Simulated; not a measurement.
**Single-point calculation of B2SiH6O**

- system: B2SiH6O, SMILES BO[SiH2]B
- method: RKS PBE0-D4/def2-TZVPP

The geometry comes from this level: PBE0-D4/def2-TZVP.

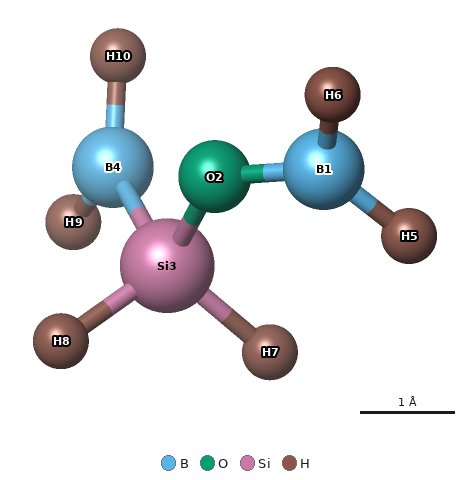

Fig. 1: The structure (ball-and-stick view, seen at a tilt; atoms are numbered from 1 in the order of the input).

### The input
```yaml
crystal:
  periodic: [false, false, false]
  atoms:
    - {symbol: B, position_ang: [-1.561873, 1.345189, 0.643219]}
    - {symbol: O, position_ang: [-0.292293, 1.025740, 0.336885]}
    - {symbol: Si, position_ang: [0.359637, -0.110691, -0.691494]}
    - {symbol: B, position_ang: [1.554565, -1.416177, 0.241549]}
    - {symbol: H, position_ang: [-2.475148, 0.753147, 0.126303]}
    - {symbol: H, position_ang: [-1.748443, 2.223870, 1.437776]}
    - {symbol: H, position_ang: [-0.747171, -0.840530, -1.378568]}
    - {symbol: H, position_ang: [1.139163, 0.634032, -1.719271]}
    - {symbol: H, position_ang: [2.108018, -2.250591, -0.413916]}
    - {symbol: H, position_ang: [1.746647, -1.415189, 1.420418]}
basis:
  gaussian: {orbitals: def2-TZVPP}
hamiltonian: {xc: pbe0, dispersion: d4}
output: {orbitals: {seedname: orbitals}}
```

Run as:
```bash
dft run in.yaml --threads 2 --pin off --events-out ev --progress --plain --max-ram 4352MiB
```

### Log
```
Functional definition: PBE0
  name "PBE0"
  cite "Adamo & Barone, J. Chem. Phys. 110, 6158 (1999) doi:10.1063/1.478522"
  cite "Perdew, Burke & Ernzerhof, Phys. Rev. Lett. 77, 3865 (1996) doi:10.1103/PhysRevLett.77.3865"
  parent pbe
  parameter a = 0.25
  parameter kappa = 0.804
  parameter beta = 0.06672455060314922
  exchange = (1 - a)*pbe_x(kappa = kappa, mu = beta*pi^2/3) + a*exact_x
  correlation = pbe_c(beta = beta)
1134 factors; their error is unknown
mean field evaluation 1: about -11365.1436 eV, gradient 4.9e1 eV
mean field evaluation 2: about -11357.7173 eV, gradient 8.1e1 eV
mean field evaluation 4: about -11369.4014 eV, gradient 2.2e0 eV
mean field evaluation 8: about -11369.4279 eV, gradient 3.5e-2 eV
mean field -11369.42786102 eV, -417.8187674173 hartree, gradient 8.6e-5 eV, S^2 0.000000; 0 other end points of the search recorded, 0 dependent functions left out
reference -11369.42789930 eV, -417.8187688241 hartree; 19, 19 occupied and 200, 200 virtual orbitals, 1134 factors
Total energy: -11369.56983807 eV, -417.8239849780 hartree
```

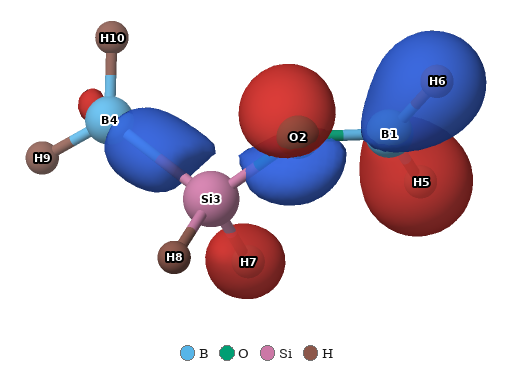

Fig. 2: The HOMO at ±0.15 Å⁻³ᐟ² (red and blue are the two phases), seen at a tilt. By Hirshfeld shares it lies mainly on O2 (25 %), B1 (20 %), H5 (15 %), H6 (15 %) and Si3 (10 %). Its energy is −8.34 eV.

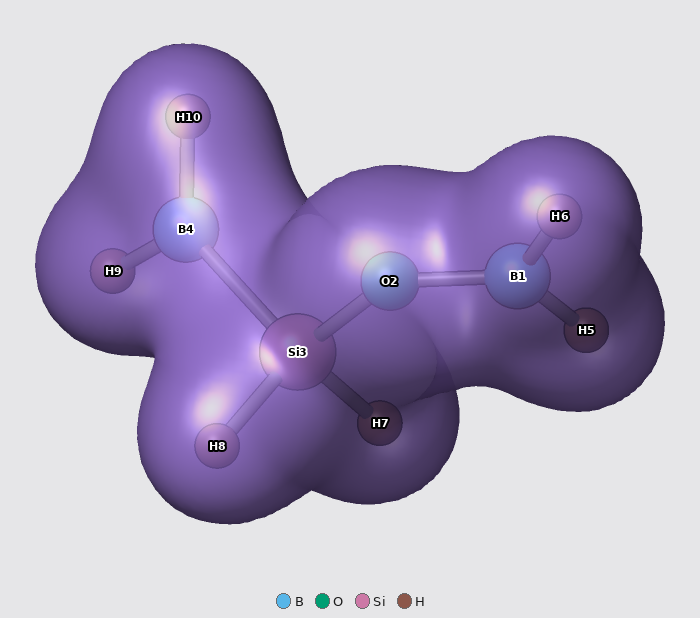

Fig. 3: Isosurface of the electron density at 0.1 e/Å³ (purple), seen at a tilt. At this value the surface is in one piece. On the grid the lowest density along these lines, outside the cores, is 1.6 e/Å³ (B–O, 1.34 Å), 0.97 e/Å³ (Si–O, 1.67 Å), 0.78 e/Å³ (Si–B, 2.00 Å) and 1.3 e/Å³ (B–H, 1.19 Å).

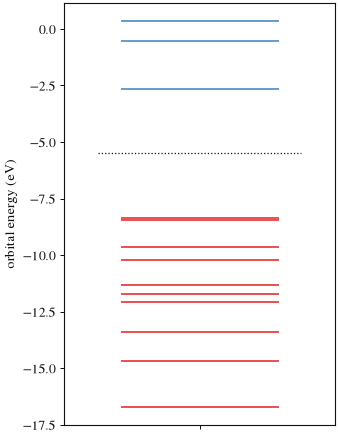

Fig. 4: Orbital energies near the frontier; the dotted line parts filled from empty levels, and levels within 0.02 eV of each other stand side by side. Highest filled −8.34 eV, lowest empty −2.66 eV, 5.68 eV apart.

### Key numbers

```tsv
quantity	value
outcome	converged
total energy	−11369.5698 eV
mean-field energy	−11369.4279 eV
dispersion energy	−0.1419 eV
SCF solution under orbital rotations	stable
HOMO	−8.34 eV
LUMO	−2.66 eV
hardware	2 threads of Arm Neoverse V2, 108 GiB of memory available, shared host
wall time	3 s (CPU time 5.7 s)
peak memory	0.41 GiB
```
